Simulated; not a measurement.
# CH₆S₂Si: one molecule under many settings, part 2 of 2

Gaussian basis; the settings change from run to run.

### 7 wB97X-V/6-31G*

Set apart from the defaults: atoms shaken by 0.15 Å, the search for lower states set to off.

in.yaml

```yaml
crystal:
  periodic: [false, false, false]
  atoms:
    - {symbol: C, position_ang: [-1.242483, 1.242138, -0.816506]}
    - {symbol: S, position_ang: [-0.428383, 0.842066, 1.151523]}
    - {symbol: Si, position_ang: [0.662994, -0.965206, 0.699303]}
    - {symbol: S, position_ang: [1.974944, -1.330629, -1.093945]}
    - {symbol: H, position_ang: [-0.460820, 1.029728, -1.464471]}
    - {symbol: H, position_ang: [-1.564985, 2.207568, -0.488116]}
    - {symbol: H, position_ang: [-1.842093, 0.377659, -0.763728]}
    - {symbol: H, position_ang: [-0.592557, -2.090426, 0.478517]}
    - {symbol: H, position_ang: [1.304394, -1.277545, 2.199525]}
    - {symbol: H, position_ang: [2.725506, -0.202424, -0.533261]}
basis:
  gaussian: {orbitals: "6-31G*"}
hamiltonian: {xc: {name: wB97X-V}}
scf: {lower_state_search: off}
```

Started as:

```
> dft run in.yaml --threads 2 --pin off --events-out ev --progress --plain --max-ram 4352MiB
```

Standard output:

```text
Functional definition: wB97X-V
  name "wB97X-V"
  cite "Mardirossian & Head-Gordon, Phys. Chem. Chem. Phys. 16, 9904 (2014) doi:10.1039/C3CP54374A"
  cite "Becke, J. Chem. Phys. 107, 8554 (1997) doi:10.1063/1.475007"
  cite "Vydrov & Van Voorhis, J. Chem. Phys. 133, 244103 (2010) doi:10.1063/1.3521275"
  parameter omega = 0.3/bohr
  parameter cx = 0.167
  parameter cx1 = 0.603
  parameter cx2 = 1.194
  parameter css0 = 0.556
  parameter css1 = -0.257
  parameter cos0 = 1.219
  parameter cos1 = -1.850
  parameter b = 6.0
  parameter c = 0.01
  exchange = spin_sum(e_x_unif_sr(omega)*poly(b97_u_x, 1 - cx, cx1, cx2)) + cx*exact_x_sr(omega) + exact_x_lr(omega)
  correlation = spin_sum(e_c_pw_same_spin*poly(b97_u_same, css0, css1))
      + integral(e_c_pw_opposite_spin*poly(b97_u_opposite, cos0, cos1)) + vv10(b, c)
these checks for a lower state are left out or cut short: stability, starts, cluster_reference, orbital_swaps, neighbouring_geometries, increment
831 factors; integrals over basis functions are off by at most 8.0e-4 eV
253 factors; integrals over basis functions are off by at most 4.1e-6 eV
mean field evaluation 1: about -30674.5451 eV, gradient 2.0e1 eV
mean field evaluation 2: about -30675.4290 eV, gradient 1.2e1 eV
mean field evaluation 4: about -30675.8074 eV, gradient 7.1e-1 eV
mean field evaluation 8: about -30675.9615 eV, gradient 8.7e-2 eV
mean field evaluation 16: about -30675.9616 eV, gradient 8.1e-5 eV
mean field -30675.96156231 eV, -1127.3207945014 hartree, gradient 6.5e-6 eV, S^2 0.000000; 0 other end points of the search recorded, 0 dependent functions left out
reference -30675.96156062 eV, -1127.3207944391 hartree; 29, 29 occupied and 55, 55 virtual orbitals, 831 factors
Total energy: -30675.96156062 eV, -1127.3207944391 hartree
Checks for a lower state left out: stability, starts, cluster_reference, orbital_swaps, neighbouring_geometries, increment
```

Run time: 2.9 s. Hardware: 2 threads of AMD EPYC 7B13, shared host.

### 8 rPW86-PBE/def2-mTZVP

Options: atoms shaken by 0.15 Å, D4 dispersion.

in.yaml

```yaml
crystal:
  periodic: [false, false, false]
  atoms:
    - {symbol: C, position_ang: [-1.318841, 1.256867, -0.611035]}
    - {symbol: S, position_ang: [-0.279045, 0.962872, 1.343806]}
    - {symbol: Si, position_ang: [0.425414, -1.042520, 0.853565]}
    - {symbol: S, position_ang: [1.502016, -0.931518, -0.897350]}
    - {symbol: H, position_ang: [-0.459784, 1.110777, -1.230318]}
    - {symbol: H, position_ang: [-1.675214, 2.220356, -0.516112]}
    - {symbol: H, position_ang: [-1.650289, 0.469920, -0.427436]}
    - {symbol: H, position_ang: [-0.287922, -2.032666, 0.650649]}
    - {symbol: H, position_ang: [1.110684, -1.477056, 2.208295]}
    - {symbol: H, position_ang: [2.737765, -0.423103, -0.378483]}
basis:
  gaussian: {orbitals: def2-mTZVP}
hamiltonian: {xc: {name: rPW86-PBE}, dispersion: d4}
```

The command is unchanged.

Standard output:

```text
Functional definition: rPW86-PBE
  name "rPW86-PBE"
  cite "Murray, Lee & Langreth, J. Chem. Theory Comput. 5, 2754 (2009) doi:10.1021/ct900365q"
  cite "Perdew, Burke & Ernzerhof, Phys. Rev. Lett. 77, 3865 (1996) doi:10.1103/PhysRevLett.77.3865"
  parent pbe
  exchange = rpw86_x
  correlation = pbe_c
1114 factors; their error is unknown
mean field evaluation 1: about -30698.9235 eV, gradient 7.3e1 eV
mean field evaluation 2: about -30677.7753 eV, gradient 1.0e2 eV
mean field evaluation 4: about -30711.0521 eV, gradient 1.6e1 eV
mean field evaluation 8: about -30711.8729 eV, gradient 2.8e-1 eV
mean field evaluation 16: about -30711.8200 eV, gradient 9.2e-4 eV
mean field -30711.82001726 eV, -1128.6385684150 hartree, gradient 1.4e-5 eV, S^2 0.000000; 0 other end points of the search recorded, 0 dependent functions left out
reference -30711.82013248 eV, -1128.6385726493 hartree; 29, 29 occupied and 74, 74 virtual orbitals, 1114 factors
Total energy: -30712.12833233 eV, -1128.6498987848 hartree
```

It took 3.2 s on 2 threads of AMD EPYC 7B13, shared host.

### 9 LC-wPBE/cc-pVTZ

Set apart from the defaults: unrestricted orbitals, density fitting with def2-universal-jkfit, high accuracy.

in.yaml

```yaml
crystal:
  periodic: [false, false, false]
  atoms:
    - {symbol: C, position_ang: [-1.171459, 1.130123, -0.534440]}
    - {symbol: S, position_ang: [-0.324444, 0.932522, 1.059125]}
    - {symbol: Si, position_ang: [0.501542, -1.000323, 0.797178]}
    - {symbol: S, position_ang: [1.797115, -1.158942, -0.895927]}
    - {symbol: H, position_ang: [-0.475494, 0.983400, -1.359901]}
    - {symbol: H, position_ang: [-1.553303, 2.149960, -0.563267]}
    - {symbol: H, position_ang: [-2.005408, 0.434020, -0.620648]}
    - {symbol: H, position_ang: [-0.537876, -2.021605, 0.512502]}
    - {symbol: H, position_ang: [1.203280, -1.286465, 2.071206]}
    - {symbol: H, position_ang: [2.649245, -0.213892, -0.462927]}
basis:
  gaussian: {orbitals: cc-pVTZ, fitting: {mean_field: def2-universal-jkfit}}
magnetization: {spin_polarized: true, initial_magnetization: 0}
hamiltonian: {xc: {name: LC-wPBE}}
accuracy: high
```

Same command.

Standard output:

```text
Functional definition: LC-wPBE
  name "LC-wPBE"
  cite "Vydrov & Scuseria, J. Chem. Phys. 125, 234109 (2006) doi:10.1063/1.2409292"
  cite "Heyd & Scuseria, J. Chem. Phys. 120, 7274 (2004) doi:10.1063/1.1668634"
  cite "Ernzerhof & Perdew, J. Chem. Phys. 109, 3313 (1998) doi:10.1063/1.476928"
  cite "Perdew, Burke & Ernzerhof, Phys. Rev. Lett. 77, 3865 (1996) doi:10.1103/PhysRevLett.77.3865"
  parent pbe
  parameter omega = 0.4/bohr
  exchange = pbe_x_sr(omega) + exact_x_lr(omega)
  correlation = pbe_c
567 factors; integrals over basis functions are off by at most 1.1e0 eV
567 factors; integrals over basis functions are off by at most 6.8e-5 eV
mean field evaluation 1: about -30675.4153 eV, gradient 1.8e1 eV
mean field evaluation 2: about -30676.4718 eV, gradient 1.2e1 eV
mean field evaluation 4: about -30677.0992 eV, gradient 5.1e-1 eV
mean field evaluation 8: about -30677.1046 eV, gradient 1.2e-2 eV
mean field evaluation 16: about -30677.1046 eV, gradient 7.9e-6 eV
mean field -30677.10457867 eV, -1127.3627995780 hartree, gradient 9.1e-8 eV, S^2 0.000000; 0 other end points of the search recorded, 0 dependent functions left out
reference -30677.10457867 eV, -1127.3627995780 hartree; 29, 29 occupied and 187, 187 virtual orbitals, 567 factors
Total energy: -30677.10457867 eV, -1127.3627995780 hartree
```

It took 12 s on 2 threads of AMD EPYC 7B13, shared host; peak memory 0.64 GiB.

⟨S²⟩ 0.000.

### 10 PBE/x2c-TZVPPall

in.yaml: that of step 9 with these lines changed.

```diff
@@ -14,5 +14,4 @@
 basis:
-  gaussian: {orbitals: cc-pVTZ, fitting: {mean_field: def2-universal-jkfit}}
-magnetization: {spin_polarized: true, initial_magnetization: 0}
-hamiltonian: {xc: {name: LC-wPBE}}
-accuracy: high
+  gaussian: {orbitals: x2c-TZVPPall}
+hamiltonian: {xc: {name: PBE}}
+output: {forces: true}
```

Launched as before.

Standard output:

```text
Functional definition: PBE
  name "PBE"
  cite "Perdew, Burke & Ernzerhof, Phys. Rev. Lett. 77, 3865 (1996) doi:10.1103/PhysRevLett.77.3865"
  parent pbe
  parameter kappa = 0.804
  parameter beta = 0.06672455060314922
  exchange = pbe_x(kappa = kappa, mu = beta*pi^2/3)
  correlation = pbe_c(beta = beta)
1420 factors; their error is unknown
mean field evaluation 1: about -30740.3335 eV, gradient 5.5e1 eV
mean field evaluation 2: about -30729.5406 eV, gradient 8.0e1 eV
mean field evaluation 4: about -30747.6013 eV, gradient 4.6e0 eV
mean field evaluation 8: about -30747.6490 eV, gradient 1.5e-1 eV
mean field evaluation 16: about -30747.6091 eV, gradient 4.5e-3 eV
mean field -30747.60911224 eV, -1129.9537933970 hartree, gradient 5.5e-5 eV, S^2 0.000000; 0 other end points of the search recorded, 0 dependent functions left out
the calculation of the forces begins
reference -30747.60915476 eV, -1129.9537949594 hartree; 29, 29 occupied and 212, 212 virtual orbitals, 1420 factors
Total energy: -30747.60915476 eV, -1129.9537949594 hartree
Relativity: scalar
Atom 0 at    -1.171459     1.130123    -0.534440 Å, force    -0.049845     0.006840    -0.074052 eV/Å
Atom 1 at    -0.324444     0.932522     1.059125 Å, force     0.028512     0.217885     0.347631 eV/Å
Atom 2 at     0.501542    -1.000323     0.797178 Å, force     0.015307    -0.032095     0.053101 eV/Å
Atom 3 at     1.797115    -1.158942    -0.895927 Å, force     0.014225    -0.251071    -0.324386 eV/Å
Atom 4 at    -0.475494     0.983400    -1.359901 Å, force     0.131424    -0.027385    -0.175221 eV/Å
Atom 5 at    -1.553303     2.149960    -0.563267 Å, force    -0.078848     0.206434    -0.007039 eV/Å
Atom 6 at    -2.005408     0.434020    -0.620648 Å, force    -0.175472    -0.133401    -0.031498 eV/Å
Atom 7 at    -0.537876    -2.021605     0.512502 Å, force    -0.100697    -0.133181    -0.037584 eV/Å
Atom 8 at     1.203280    -1.286465     2.071206 Å, force     0.058557    -0.030756     0.157053 eV/Å
Atom 9 at     2.649245    -0.213892    -0.462927 Å, force     0.156837     0.176730     0.091995 eV/Å
Dipole moment:    -0.090753     0.115966    -0.121402 e Å
```

Run time: 3.5 s. Hardware: 2 threads of AMD EPYC 7B13, shared host; peak memory 0.34 GiB.

Largest force 0.411 eV/Å, dipole 0.92 D.

### 11 All runs side by side

```
               level  charge  multiplicity               geometry  functions  energy (eV)   time
    wB97M-V/def2-SVP       0             1                relaxed         98   -30671.891  4.7 s
  r2SCAN/def2-mTZVPP       0             1  relaxed, point charge        130   -30683.015  2.8 s
       HF/def2-TZVPD       0             1                relaxed        226   -30625.414  4.4 s
 rPW86-PBE/6-31++G**       0             1                relaxed        124   -30713.797  1.1 s
  r2SCAN0/def2-mTZVP       0             1                relaxed        103   -30681.885  2.9 s
      wB97X-V/6-31G*       0             1                 shaken         84   -30675.962  2.9 s
rPW86-PBE/def2-mTZVP       0             1                 shaken        103   -30712.128  3.2 s
     LC-wPBE/cc-pVTZ       0             1                relaxed        216   -30677.105   12 s
    PBE/x2c-TZVPPall       0             1                relaxed        241   -30747.609  3.5 s
```

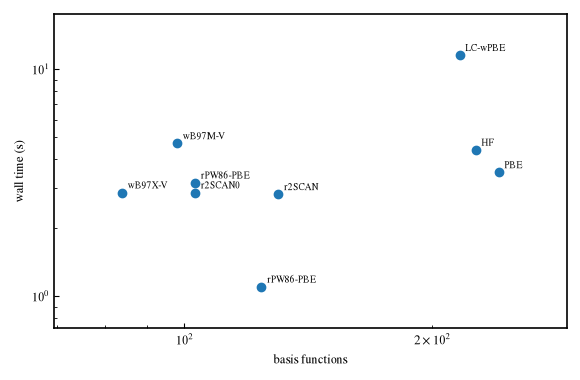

Wall time against the number of basis functions (shared host).

### 12 Summary of results

This closing draws on all 2 parts.

| quantity | value |
| --- | --- |
| runs | 9 |
| quickest | rPW86-PBE/6-31++G**, 1.1 s |
| slowest | LC-wPBE/cc-pVTZ, 12 s |
| spread of total energies, same state and geometry | 122.2 eV |
| dipole, same state and geometry | 0.70 to 0.92 D |

**Reading.** Run time spans a factor of 10, from rPW86-PBE/6-31++G** to LC-wPBE/cc-pVTZ. The jobs differ in tasks and options as well as level. Total energies at one charge and spin differ by 122 eV between levels, so only differences within one level mean anything. Some of these runs are scalar-relativistic and others not, which shifts the totals of all-electron atoms past neon by eV; core potentials, where a basis has them, take the core out of the total altogether. At the PBE0-D4/def2-TZVP geometry and in the same state, runs without warnings or point charges leave forces up to 0.53 eV/Å (HF/def2-TZVPD). At that geometry and state the dipole changes by 31 % between the lowest and highest value.
